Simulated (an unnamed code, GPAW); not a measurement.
## Optical response of a layer of SnBr2 (model structure)

Wanted: the polarisability per area and the absorbance of a SnBr2 (model structure) sheet. The structure is a model built here, which may or may not match a known phase. The cell is first relaxed with the unnamed code.

Method: DFT, LDA, plane-wave PAW (GPAW data sets), scalar-relativistic, RPA, optical limit, in GPAW 26.7.0.

### 1. The structure

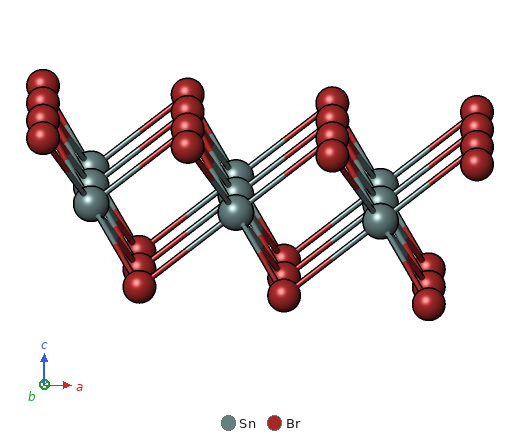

The cell as given, nearly edge on (tin teal, bromine red). 3×3×1 cells are drawn. Bonds to atoms that aren't drawn are left out. Some periodic images of atoms are drawn too.

The cell holds 3 atoms: 1 Sn and 2 Br. Cell: a = 3.458 Å, b = 3.458 Å, c = 29.985 Å, α = 90.0°, β = 90.0°, γ = 120.0°. All Ti replaced by Sn in a single layer of TiBr2. Vacuum lies along c. The height across the vacuum is the one that the program set for its solve, not the one typed.

### 2. Relaxation

Spectra hang on bond lengths, so the cell is first brought to its minimum.

This step: DFT, LDA, plane-wave PAW, default files, scalar-relativistic, relaxation (unnamed code).

File input.yaml:

```yaml
crystal:
  lattice:
    - [3.4575297512, 2.9e-09, 0.0]
    - [-1.7287648781, 2.9943085975, 0.0]
    - [0.0, 0.0, 19.246]
  atoms:
    - { symbol: Sn, position: [0.3333333333, 0.6666666667, 0.5] }
    - { symbol: Br, position: [0.0, 0.0, 0.58034465] }
    - { symbol: Br, position: [0.6666666667, 0.3333333333, 0.41965535] }
  periodic: [true, true, false]
kpoints:
  mp_grid: { grid: [7, 7, 1] }
scf:
  occupations: { method: fermi_dirac, width: 0.05 }
hamiltonian:
  xc: lda
output:
  forces: true
  stress: true
relax:
  f_tol: 0.02
  max_steps: 50
  cell: {}
```

Run with:

```console
$ dft run input.yaml --threads 1 --pin off --max-ram 4096MiB --backend cpu --events-out ev --progress --plain --runs-dir out
```

Numbers of over 12 decimals in the logs are rounded to 6 here.

Log:

```text
Warning: crystal.periodic: the lattice vector that does not repeat stood 0.000° off the slab's normal, 19.246 Å along it as the deck builds it. The run solves the slab on a vector along the normal, 29.985 Å long, with every atom where it was (on the deck's vector they left 16.15 Å outside them, and the widest stretch free of ions among them is 1.55 Å). A fractional position that the run reports is one of the run's ce [...]
crystal.periodic: the lattice vector that does not repeat stood 0.000° off the slab's normal, 19.246 Å along it as the deck builds it. The run solves the slab on a vector along the normal, 29.985 Å long, with every atom where it was (on the deck's vector they left 16.15 Å outside them, and the widest stretch free of ions among them is 1.55 Å). A fractional position that the run reports is one of the run's cell, which [...]
Engine: dft, aarch64-unknown-linux-gnu
Pseudopotentials: kind: paw
Pseudopotential: Sn, paw, valence charge 14, recommended cutoff 420 eV (normal), Sn.paw
Pseudopotential: Br, paw, valence charge 7, recommended cutoff 420 eV (normal), Br.paw
Functional definition: SPW92
  exchange = slater_x
  correlation = pw_c
Crystal: 3 atoms, lattice volume = 310.435 Å³
Basis set: ecut = 420 eV, 6047 PW (Γ)
Bands: 18, of which v1, the nominal top of the filled ones, is band 14 counted from 1 (13 counted from 0)
Symmetry: 12 space group operations
Space group: P-3m1 (ITA 164), of the structure as read, at distance tolerance 6.8e-5 Å
k-points: 8 of 49
Non-local potential: Sn, projectors of the file, l = 0: 2, l = 1: 2, l = 2: 2, l = 3: 2
Non-local potential: Br, projectors of the file, l = 0: 2, l = 1: 2, l = 2: 2
PAW form: soft (Blöchl's): semilocal exchange-correlation on the pseudo side does not see the compensation charge
PAW frozen core: Sn, regenerated for the run's functional, and the local potential with it (the file was generated under x = pbe(κ = 0.804, μ = 0.219515), c = pbe(β = 0.066725))
PAW frozen core: Br, regenerated for the run's functional, and the local potential with it (the file was generated under x = pbe(κ = 0.804, μ = 0.219515), c = pbe(β = 0.066725))
PAW one-centre angular grid: Sn, 590 points (default); XC on 64 Gauss nodes
PAW one-centre angular grid: Br, 110 points (default); XC on 64 Gauss nodes
Initial density: superposition of atomic densities (neutral atoms: chi_scale 0, normalization atom), corrected by the library's trained network
Initial wavefunctions: pseudopotential atomic-orbital guess
Functional: x = slater, c = lda
SCF iter   1: F=—  HF=-11265.619256 eV  |F-HF|=—  |Δ(HF+E_count)|=         —  Δρ=3.80e-3  dr2=3.93e-2  ethr=1.77e-3  ⟨swp⟩=16.5  Hψ=1556  notcnv=0
preconditioner: auto → none  [insulator: Δε(μ)=0.910 eV  Ē_g=16.632 eV  σ=0.050 eV  W_gap=1.00  n_scr=16 (ndim 8)  ℏωp=11.2 eV  f_vac=0.765  D(μ)=0.00/eV (n_scr^D=0)  ε∞_Penn≈1.4]
SCF iter   2: F=—  HF=-11265.614130 eV  |F-HF|=—  |Δ(HF+E_count)|=   5.13e-3  Δρ=1.99e-3  dr2=1.42e-2  ethr=1.40e-4  ⟨swp⟩=4.2  Hψ=435  notcnv=0
SCF iter   3: F=—  HF=-11265.613013 eV  |F-HF|=—  |Δ(HF+E_count)|=   1.12e-3  Δρ=1.03e-3  dr2=7.35e-3  ethr=5.06e-5  ⟨swp⟩=3.8  Hψ=301  notcnv=0
SCF iter   4: F=—  HF=-11265.611724 eV  |F-HF|=—  |Δ(HF+E_count)|=   1.29e-3  Δρ=1.05e-4  dr2=2.31e-5  ethr=2.63e-5  ⟨swp⟩=2.9  Hψ=247  notcnv=0
SCF iter   5: F=—  HF=-11265.611856 eV  |F-HF|=—  |Δ(HF+E_count)|=   1.32e-4  Δρ=6.44e-5  dr2=1.02e-5  ethr=8.24e-8  ⟨swp⟩=4.2  Hψ=422  notcnv=0
SCF iter   6: F=—  HF=-11265.611853 eV  |F-HF|=—  |Δ(HF+E_count)|=   2.37e-6  Δρ=3.02e-5  dr2=2.63e-6  ethr=3.64e-8  ⟨swp⟩=2.4  Hψ=269  notcnv=0
SCF iter   7: F=—  HF=-11265.611853 eV  |F-HF|=—  |Δ(HF+E_count)|=   5.59e-7  Δρ=1.91e-5  dr2=7.01e-7  ethr=9.41e-9  ⟨swp⟩=3.6  Hψ=291  notcnv=0
SCF iter   8: F=—  HF=-11265.611852 eV  |F-HF|=—  |Δ(HF+E_count)|=   2.78e-7  Δρ=7.94e-6  dr2=1.25e-7  ethr=2.50e-9  ⟨swp⟩=2.2  Hψ=227  notcnv=0
SCF iter   9: F=-11265.611852 eV  HF=-11265.611852 eV  |F-HF|=2.08e-9  |Δ(HF+E_count)|=   6.30e-8  Δρ=1.22e-6  dr2=2.11e-9  ethr=3.57e-10  ⟨swp⟩=7.1  Hψ=725  notcnv=0
SCF 1 converged in 9 iterations: F = -11265.611852 eV  dr2 = 2.11e-9
  greatest PAW one-centre occupation: 0.995 electrons in one spin orbital (limit 2), on the Sn atom at site 0 (counted from 0), in its partial waves of l = 2
relax step   1: F+E_penalty+E_count = -11265.61185224 eV  Δ(F+E_penalty+E_count) = +0.000e0 eV  max|allowed force component| = 5.456e0 eV/Å  Δτ_max = 0.0000 Å  P = +28.507 N/m  Ω = 310.435 Å³  fix = [c, alpha, beta]  reactions: c +0.000 N/m  (9 SCF iters, dr2 threshold 1.00e-7 eV, accepted)
Crystal: 3 atoms, lattice volume = 320.292 Å³
Basis set: ecut = 420 eV, 6215 PW (Γ)
Initial density: handed on by an earlier stage of this run
Initial wavefunctions: those handed on with the density
iter 1 solved again at ethr=5.04e-4 eV; its pass at ethr=3.10e-3 eV (dr2=1.41e-1 eV) is discarded
SCF iter   1: F=—  HF=-11267.680384 eV  |F-HF|=—  |Δ(HF+E_count)|=         —  Δρ=3.66e-3  dr2=1.38e-1  ethr=5.04e-4  ⟨swp⟩=2.0  Hψ=1325  notcnv=0
preconditioner: auto → none  [insulator: Δε(μ)=1.608 eV  Ē_g=15.980 eV  σ=0.050 eV  W_gap=1.00  n_scr=16 (ndim 8)  ℏωp=11.0 eV  f_vac=0.750  D(μ)=0.00/eV (n_scr^D=0)  ε∞_Penn≈1.5]
SCF iter   2: F=—  HF=-11267.677250 eV  |F-HF|=—  |Δ(HF+E_count)|=   3.13e-3  Δρ=2.49e-3  dr2=1.28e-1  ethr=4.93e-4  ⟨swp⟩=5.1  Hψ=362  notcnv=0
SCF iter   3: F=—  HF=-11267.648076 eV  |F-HF|=—  |Δ(HF+E_count)|=   2.92e-2  Δρ=1.03e-3  dr2=2.36e-3  ethr=4.56e-4  ⟨swp⟩=3.4  Hψ=282  notcnv=0
SCF iter   4: F=—  HF=-11267.647324 eV  |F-HF|=—  |Δ(HF+E_count)|=   7.52e-4  Δρ=2.22e-4  dr2=2.31e-4  ethr=8.42e-6  ⟨swp⟩=3.6  Hψ=336  notcnv=0
SCF iter   5: F=—  HF=-11267.647298 eV  |F-HF|=—  |Δ(HF+E_count)|=   2.60e-5  Δρ=6.94e-5  dr2=1.68e-5  ethr=8.24e-7  ⟨swp⟩=2.6  Hψ=308  notcnv=0
SCF iter   6: F=—  HF=-11267.647293 eV  |F-HF|=—  |Δ(HF+E_count)|=   4.90e-6  Δρ=1.57e-5  dr2=7.69e-7  ethr=5.99e-8  ⟨swp⟩=3.1  Hψ=339  notcnv=0
SCF iter   7: F=-11267.647292 eV  HF=-11267.647293 eV  |F-HF|=3.22e-8  |Δ(HF+E_count)|=   2.73e-7  Δρ=2.91e-6  dr2=4.84e-8  ethr=1.07e-9  ⟨swp⟩=7.8  Hψ=770  notcnv=0
SCF 2 converged in 7 iterations: F = -11267.647292 eV  dr2 = 4.84e-8
  greatest PAW one-centre occupation: 0.994 electrons in one spin orbital (limit 2), on the Sn atom at site 0 (counted from 0), in its partial waves of l = 2
[...]
SCF iter   5: F=—  HF=-11268.715512 eV  |F-HF|=—  |Δ(HF+E_count)|=   4.09e-5  Δρ=3.83e-5  dr2=3.29e-6  ethr=1.31e-7  ⟨swp⟩=2.8  Hψ=291  notcnv=0
SCF iter   6: F=-11268.715512 eV  HF=-11268.715512 eV  |F-HF|=2.66e-8  |Δ(HF+E_count)|=   9.12e-8  Δρ=5.26e-6  dr2=7.65e-8  ethr=1.07e-9  ⟨swp⟩=7.9  Hψ=798  notcnv=0
SCF 3 converged in 6 iterations: F = -11268.715512 eV  dr2 = 7.65e-8
relax step   3: F+E_penalty+E_count = -11268.71551246 eV  Δ(F+E_penalty+E_count) = -1.068e0 eV  max|allowed force component| = 7.618e-1 eV/Å  Δτ_max = 0.1286 Å  P = +6.491 N/m  Ω = 348.944 Å³  energy of the carried Pulay correction = -4.008e-3 eV  fix = [c, alpha, beta]  reactions: c +0.000 N/m  (6 SCF iters, dr2 threshold 3.00e-7 eV, accepted)
[... from here on, the SCF cycles and remarks between the steps are left out ...]
relax step   4: F+E_penalty+E_count = -11269.01711124 eV  Δ(F+E_penalty+E_count) = -3.016e-1 eV  max|allowed force component| = 1.889e-1 eV/Å  Δτ_max = 0.0141 Å  P = +2.997 N/m  Ω = 381.770 Å³  energy of the carried Pulay correction = -7.075e-3 eV  fix = [c, alpha, beta]  reactions: c +0.000 N/m  (6 SCF iters, dr2 threshold 3.00e-7 eV, accepted)
relax step   5: F+E_penalty+E_count = -11269.14017994 eV  Δ(F+E_penalty+E_count) = -1.231e-1 eV  max|allowed force component| = 4.961e-2 eV/Å  Δτ_max = 0.0551 Å  P = +0.787 N/m  Ω = 416.140 Å³  energy of the carried Pulay correction = -9.994e-3 eV  fix = [c, alpha, beta]  reactions: c +0.000 N/m  (6 SCF iters, dr2 threshold 3.00e-7 eV, accepted)
relax step   6: F+E_penalty+E_count = -11269.15842864 eV  Δ(F+E_penalty+E_count) = -1.825e-2 eV  max|allowed force component| = 7.106e-2 eV/Å  Δτ_max = 0.0536 Å  P = -0.165 N/m  Ω = 436.820 Å³  energy of the carried Pulay correction = -1.162e-2 eV  fix = [c, alpha, beta]  reactions: c -0.000 N/m  (6 SCF iters, dr2 threshold 3.00e-7 eV, accepted)
relax step   7: F+E_penalty+E_count = -11269.15926763 eV  Δ(F+E_penalty+E_count) = -8.390e-4 eV  max|allowed force component| = 3.435e-2 eV/Å  Δτ_max = 0.0093 Å  P = -0.084 N/m  Ω = 437.254 Å³  energy of the carried Pulay correction = -1.166e-2 eV  fix = [c, alpha, beta]  reactions: c -0.000 N/m  (5 SCF iters, dr2 threshold 3.00e-7 eV, accepted)
relax step   8: F+E_penalty+E_count = -11269.15952093 eV  Δ(F+E_penalty+E_count) = -2.533e-4 eV  max|allowed force component| = 1.587e-3 eV/Å  Δτ_max = 0.0075 Å  P = +0.001 N/m  Ω = 437.351 Å³  energy of the carried Pulay correction = -1.166e-2 eV  fix = [c, alpha, beta]  reactions: c +0.000 N/m  (5 SCF iters, dr2 threshold 7.37e-8 eV, accepted)
relax step   9: F+E_penalty+E_count = -11269.19830128 eV  Δ(F+E_penalty+E_count) = -3.878e-2 eV  max|allowed force component| = 5.027e-3 eV/Å  Δτ_max = 0.0000 Å  P = +0.550 N/m  Ω = 437.351 Å³  fix = [c, alpha, beta]  reactions: c +0.000 N/m  stress off target by 5.50e-1 N/m on what of the cell is left free  SCF on the basis re-selected at this cell (its energy is not comparable with the rows above)  (8 SCF iters)
relax step  10: F+E_penalty+E_count = -11269.20866109 eV  Δ(F+E_penalty+E_count) = -1.036e-2 eV  max|allowed force component| = 3.214e-3 eV/Å  Δτ_max = 0.0394 Å  P = +0.201 N/m  Ω = 450.949 Å³  energy of the carried Pulay correction = -5.099e-4 eV  fix = [c, alpha, beta]  reactions: c +0.000 N/m  (5 SCF iters, dr2 threshold 3.00e-7 eV, accepted)
relax step  11: F+E_penalty+E_count = -11269.21021274 eV  Δ(F+E_penalty+E_count) = -1.552e-3 eV  max|allowed force component| = 4.944e-3 eV/Å  Δτ_max = 0.0204 Å  P = +0.020 N/m  Ω = 458.256 Å³  energy of the carried Pulay correction = -7.955e-4 eV  fix = [c, alpha, beta]  reactions: c +0.000 N/m  (5 SCF iters, dr2 threshold 5.90e-8 eV, accepted)
iter 1 solved again at ethr=3.47e-6 eV; its pass at ethr=3.10e-3 eV (dr2=9.72e-4 eV) is discarded
SCF iter   1: F=—  HF=-11269.211043 eV  |F-HF|=—  |Δ(HF+E_count)|=         —  Δρ=2.40e-5  dr2=4.30e-7  ethr=3.47e-6  ⟨swp⟩=4.1  Hψ=1711  notcnv=0
eigensolver tolerance schedule: the retry pair's looser diagonalisation over-reported the residual by 2261.30 of it (diagonalisation noise at an unbounded share of the residual, at the tolerance the schedule requests for it); recorded, not acted on — ethr = c·dr2/N_el stays at c = 1.0e-1
preconditioner: auto → none  [insulator: Δε(μ)=2.019 eV  Ē_g=9.658 eV  σ=0.050 eV  W_gap=1.00  n_scr=16 (ndim 8)  ℏωp=7.4 eV  f_vac=0.762  D(μ)=0.00/eV (n_scr^D=0)  ε∞_Penn≈1.6]
SCF iter   2: F=—  HF=-11269.210970 eV  |F-HF|=—  |Δ(HF+E_count)|=   7.27e-5  Δρ=1.15e-5  dr2=9.66e-8  ethr=1.53e-9  ⟨swp⟩=4.9  Hψ=483  notcnv=0
SCF iter   3: F=—  HF=-11269.210970 eV  |F-HF|=—  |Δ(HF+E_count)|=   9.47e-8  Δρ=4.30e-6  dr2=1.61e-8  ethr=3.45e-10  ⟨swp⟩=2.5  Hψ=255  notcnv=0
SCF iter   4: F=—  HF=-11269.210970 eV  |F-HF|=—  |Δ(HF+E_count)|=   1.99e-8  Δρ=8.43e-7  dr2=1.26e-8  ethr=5.75e-11  ⟨swp⟩=3.5  Hψ=290  notcnv=0
SCF iter   5: F=—  HF=-11269.210970 eV  |F-HF|=—  |Δ(HF+E_count)|=   3.14e-9  Δρ=1.56e-7  dr2=4.42e-11  ethr=4.49e-11  ⟨swp⟩=2.0  Hψ=185  notcnv=0
SCF iter   6: F=-11269.210970 eV  HF=-11269.210970 eV  |F-HF|=1.09e-11  |Δ(HF+E_count)|=  4.37e-11  Δρ=5.28e-8  dr2=1.12e-11  ethr=1.00e-12  ⟨swp⟩=9.6  Hψ=954  notcnv=0
SCF 12 converged in 6 iterations: F = -11269.210970 eV  dr2 = 1.12e-11
relax step  12: F+E_penalty+E_count = -11269.21096993 eV  Δ(F+E_penalty+E_count) = -7.572e-4 eV  max|allowed force component| = 5.075e-3 eV/Å  Δτ_max = 0.0000 Å  P = +0.017 N/m  Ω = 458.256 Å³  fix = [c, alpha, beta]  reactions: c +0.000 N/m  stress off target by 1.71e-2 N/m on what of the cell is left free  SCF on the basis re-selected at this cell (its energy is not comparable with the rows above)  (6 SCF iters)
basis re-selected at this cell: Δ(F+E_penalty+E_count) = -7.572e-4 eV, ΔP = -0.003 N/m vs the last step (what re-selecting the basis moved, of the pressure what is left beyond the Pulay correction that the steps carried, after the strain that the cell walked since its last selection, with what the two solves' SCF thresholds leave and, on support functions, any second-order correction that the steps lacked; it is no m [...]
SCF converged after 6 iterations
Free energy (F): -11269.210970 eV
Harris-Foulkes:  -11269.210970 eV  (|F-HF|=1.09e-11)
Internal energy: -11269.210970 eV  (E = F + TS)
E sigma→0 (E₀):  -11269.210970 eV
Fermi energy:    -5.417606 eV
--- Per-component energies (eV) ---
  E_band       = -480.738751
  E_kinetic    = 453.042574
  E_local      = -29407.759270  (includes V_loc(G=0)·N_el)
  E_nonlocal   = 114.792307
  E_hartree    = 14518.963530
  E_xc         = -901.857786
  E_vxc        = -308.312399  (∫ρ·V_xc dr)
  E_paw        = -8310.896530  (= ΣΔE_a)
  E_vpaw       = -370.429210  (= ΣTr[D̂ρ^β])
  E_aug_tail   = -0.000001  (compensation charges beyond the density's cutoff)
  E_ewald      = 12263.666287
  E_core_change = 0.837921  (= ΣΔE_core)
  E_smearing   = -0.000000  (= −TS)
  E_closure    = 0.000000  (closes the sum)
  Σ components = -11269.210970   (vs F -11269.210970, Δ=0.00e0)
--- Forces (eV/Å), atoms counted from 1 ---
  atom   1  Sn     0.00000000    -0.00000000     0.00000000
  atom   2  Br    -0.00000000    -0.00000000    -0.00507508
  atom   3  Br     0.00000000     0.00000000     0.00507508
  max |Σ_I F_I| component: 3.70e-17 eV/Å
--- 2D stress c σ (N/m, compression-positive) ---
        0.017055      -0.000000       0.000000
       -0.000000       0.017055       0.000000
        0.000000       0.000000       0.000000
  P = ½ c Tr σ = 0.0171 N/m
--- Relaxed structure (10 steps of the walk, 10 accepted, 2 SCFs on fresh bases) ---
  F+E_penalty+E_count = -11269.21096993 eV   max|allowed force component| = 5.075e-3 eV/Å   (the final SCF, on the basis selected at the relaxed cell)
  cell:  # Å, volume = 458.2560 Å³
    - [4.200828, 3.5153925573602297e-9, 0]
    - [-2.100414, 3.638024, 0]
    - [0, 0, 29.9852525356]
  atoms:
    - { symbol: Sn, position: [0.333333, 0.666667, 0.320924] }
    - { symbol: Br, position: [-1.3313129651984091e-18, 0, 0.376642] }
    - { symbol: Br, position: [0.666667, 0.333333, 0.265207] }
```

Wall time 34 s (1 thread of Arm Neoverse V1, shared host); peak memory 0.52 GiB.

With the open boundary the program solves in a cell lengthened to 30.0 Å along the normal; volumes below are of that cell.

Relaxation path:

```
step  energy less that of the first step (eV)  largest force component (eV/Å)  volume (Å³)
   1                                   0.0000                          5.4557       310.43
   2                                  -2.0354                          2.7930       320.29
   3                                  -3.1037                          0.7618       348.94
   4                                  -3.4053                          0.1889       381.77
   5                                  -3.5283                          0.0496       416.14
   6                                  -3.5466                          0.0711       436.82
   7                                  -3.5474                          0.0343       437.25
   8                                  -3.5477                          0.0016       437.35
  9*                                  -3.5864                          0.0050       437.35
  10                                  -3.5968                          0.0032       450.95
  11                                  -3.5984                          0.0049       458.26
 12*                                  -3.5991                          0.0051       458.26
```

Relaxation steps marked * repeat the geometry before them on a plane-wave basis chosen anew for their cell, so energy and pressure can jump there.

The run keeps the 12 symmetry operations that it works with, so distortions that break them were not tested.

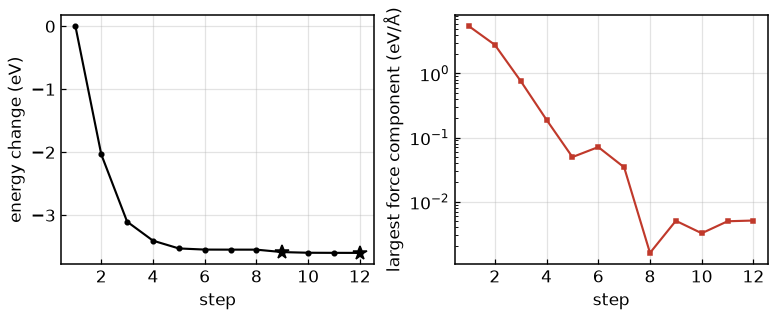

Energy and largest force along the relaxation. Stars mark steps on a basis chosen anew.

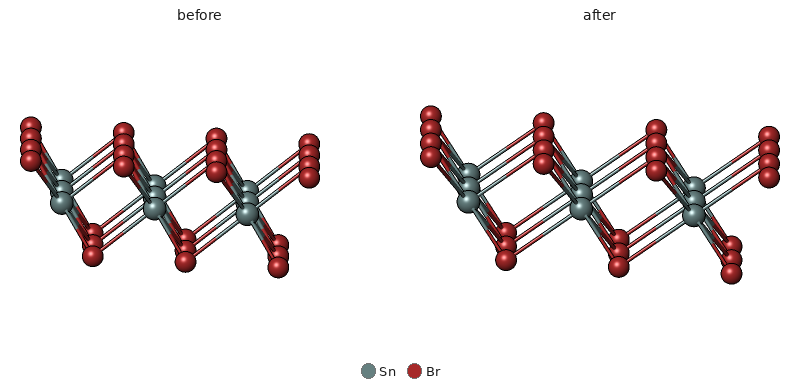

Before and after, at one scale. Bonds to atoms that aren't drawn are left out.

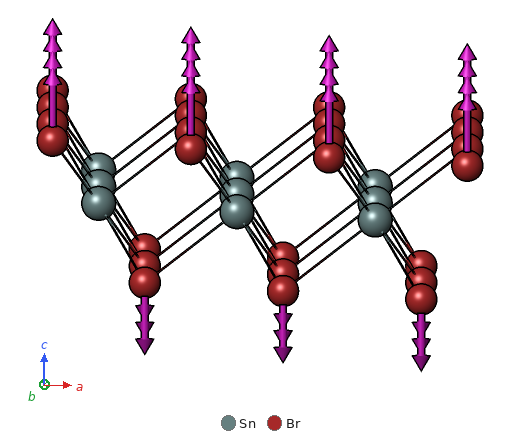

Displacements in the relaxation, exaggerated, measured against the changing cell; the longest in the cell stands for 0.12 Å. Bonds to atoms that aren't drawn are left out. 3×3×1 cells are drawn. Some periodic images of atoms are drawn too.

```
cell as run  before  after   change
      a (Å)   3.458  4.201  +21.5 %
      b (Å)   3.458  4.201  +21.5 %
```

The atoms that moved most (Å, along periodic axes as changes of fractional coordinates times the final cell, across vacuum about the mean position):

```
atom     dx     dy      dz  length
 Br2  0.000  0.000   0.124   0.124
 Br3  0.000  0.000  -0.124   0.124
```

The relaxed structure:

```xyz
3
Lattice="4.2008 0.0000 0.0000 -2.1004 3.6380 0.0000 0.0000 0.0000 29.9853" Properties=species:S:1:pos:R:3
Sn    0.0000    2.4253    9.6230
Br    0.0000    0.0000   11.2937
Br    2.1004    1.2127    7.9523
```

The relaxation ends with a largest force component of 0.0051 eV/Å.

[end of part 1 of 2]

[Machine, clock and banner lines and Python warnings are left out of the logs.]

[Logs are printed without paths, hosts, clocks, repeated set-up lines and the standing remarks that a program may print on its own settings, such as how far it seeks lower states.]

[Hosts, paths, dates, database ids (printed as entryN), source tags and the programs' standing remarks are cut or masked in the printed files.]
